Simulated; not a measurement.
The crystal is CsGeCl3 (R3m).

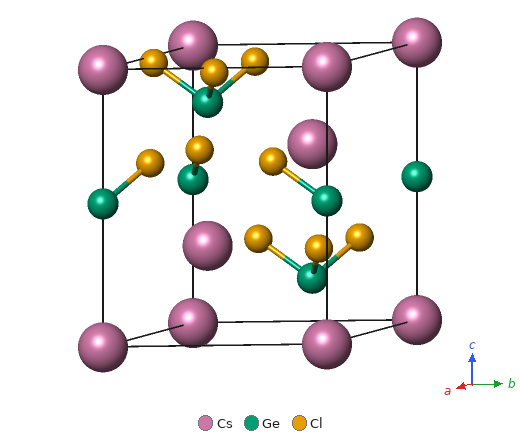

The structure (caesium pink, germanium teal, chlorine orange). Bonds to atoms that aren't drawn are left out. Some periodic images of atoms are drawn too.

```cif
data_structure
_symmetry_space_group_name_H-M 'P 1'
_symmetry_Int_Tables_number 1
_cell_length_a 5.4619
_cell_length_b 5.4619
_cell_length_c 5.4619
_cell_angle_alpha 89.546
_cell_angle_beta 89.546
_cell_angle_gamma 89.546
_cell_volume 162.93
loop_
_atom_site_label
_atom_site_type_symbol
_atom_site_fract_x
_atom_site_fract_y
_atom_site_fract_z
_atom_site_occupancy
Cs1 Cs 0.99840 0.99840 0.99840 1
Ge2 Ge 0.51553 0.51553 0.51553 1
Cl3 Cl 0.49671 0.49671 0.94864 1
Cl4 Cl 0.49671 0.94864 0.49671 1
Cl5 Cl 0.94864 0.49671 0.49671 1
```

The cell and positions are those that the Materials Project relaxed with its own functionals (PBE, PBE+U or r2SCAN), kept fixed. At the settings of the band run the largest force is still 0.31 eV/Å. Spin-orbit coupling is left out unless a run names it. PAW set soft_2, made with PBE.

Gaps computed with an electronic-structure code without a self-energy: PBE 2.10 eV, PBE+SOC 2.01 eV and HSE06 2.85 eV.

Q: What gap should G0W0 on PBE give (4×4×4 mesh, 968 empty bands, screening to 190 eV, default PAW files)?

About 3.59 eV: on its mesh the run moves the gap from 2.10 eV by +1.48 eV. Among the scalar-relativistic levels given, HSE06 is nearest (−0.74 eV). Spin-orbit coupling is not in that value; its −0.09 eV at the PBE level would bring it to about 3.49 eV. Bands and cutoff are finite, so the gap is not at the basis limit. The miss can reach some tenths of an eV and take either sign; the mesh is an error of its own. The many-body steps are scalar-relativistic: spin-orbit coupling is not in them.

Wall times in the study that this comes from, which may hold more runs than are used here (CsGeCl3, 5 atoms, k-mesh 4×4×4, cutoff 420 eV), all on 1 × NVIDIA H100 80GB HBM3 (shared by up to 3 runs) with 3 threads of AMD EPYC 7R13 (Zen 3), shared host:

| run | level | empty bands | screening cutoff | frequencies | wall time |
| --- | --- | --- | --- | --- | --- |
| SCF and bands | PBE | – | – | – | 4.2 s |
| G0W0 | PBE | 968 | 190 eV | contour deformation | 45 s |
| SCF and bands | HSE06 | – | – | – | 31 s |
| SCF and bands | PBE, spin-orbit | – | – | – | 3.1 s |

[Paths, hosts, dates, memory and timing lines, banners, echoed tables and standing remarks are left out of the program output.]

[Logs are printed without paths, hosts, clocks, repeated set-up lines and the standing remarks that a program may print on its own settings, such as how far it seeks lower states.]

[Runs of the session that timed out or met a known fault of the program may be left out.]

[Cells called generated may have been cut or substituted from an entry of the Crystallography Open Database or the Materials Project.]

[Hosts, paths, dates, database ids (printed as entryN), source tags and the programs' standing remarks are cut or masked in the printed files.]
